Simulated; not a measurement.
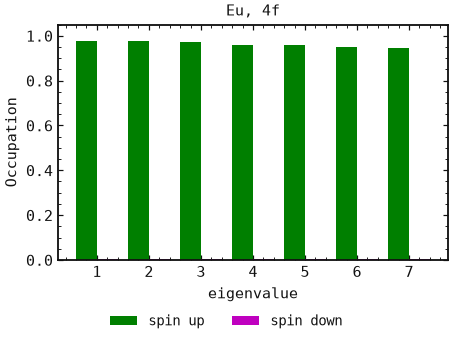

Eigenvalues of the local occupation matrix of the f shell (Löwdin-orthogonalised atomic projectors).

System: EuGaCu, space group C2/m, 6 atoms in the cell.

```xyz
6
Lattice="5.1167 -2.2550 0.0000 5.1167 2.2550 0.0000 -5.0857 0.0000 5.4066" Properties=species:S:1:pos:R:3 pbc="T T T"
Cu    3.0495    0.0000    1.4368
Cu    2.0982    0.0000    3.9698
Eu   -0.9930    0.0000    3.7263
Eu    6.1407    0.0000    1.6802
Ga    9.0289    0.0000    0.5485
Ga   -3.8813    0.0000    4.8581
```

Computed with an electronic-structure code: DFT PBEsol, scalar-relativistic, plane waves, PAW, spin-polarised, 6×6×4 k mesh, 420 eV cutoff, Gaussian smearing of 0.1 eV.

How many states of the shell are filled, counting eigenvalues over 0.6?

Counting eigenvalues over 0.6 as filled, Eu has 7 filled f states (f⁷), 7 up and 0 down; the eigenvalues sum to 6.8.

The run may have settled in a state above the lowest, so this need not be the ground state. The k mesh is coarse for this system. Spin-orbit coupling is left out, which matters for Eu. Open shells can settle in several states, and this one need not be the lowest.

Time and hardware: the PBEsol single point behind this (6 atoms in its input) took 14 s of wall time on 8 threads of Arm Neoverse V2, with a peak memory of 1.1 GiB. Launch command: `dft run input.yaml --threads 8 --pin off --max-ram 14336MiB --backend cpu --events-out ev --progress --plain --runs-dir out`. The host was shared, and the program was a development build.
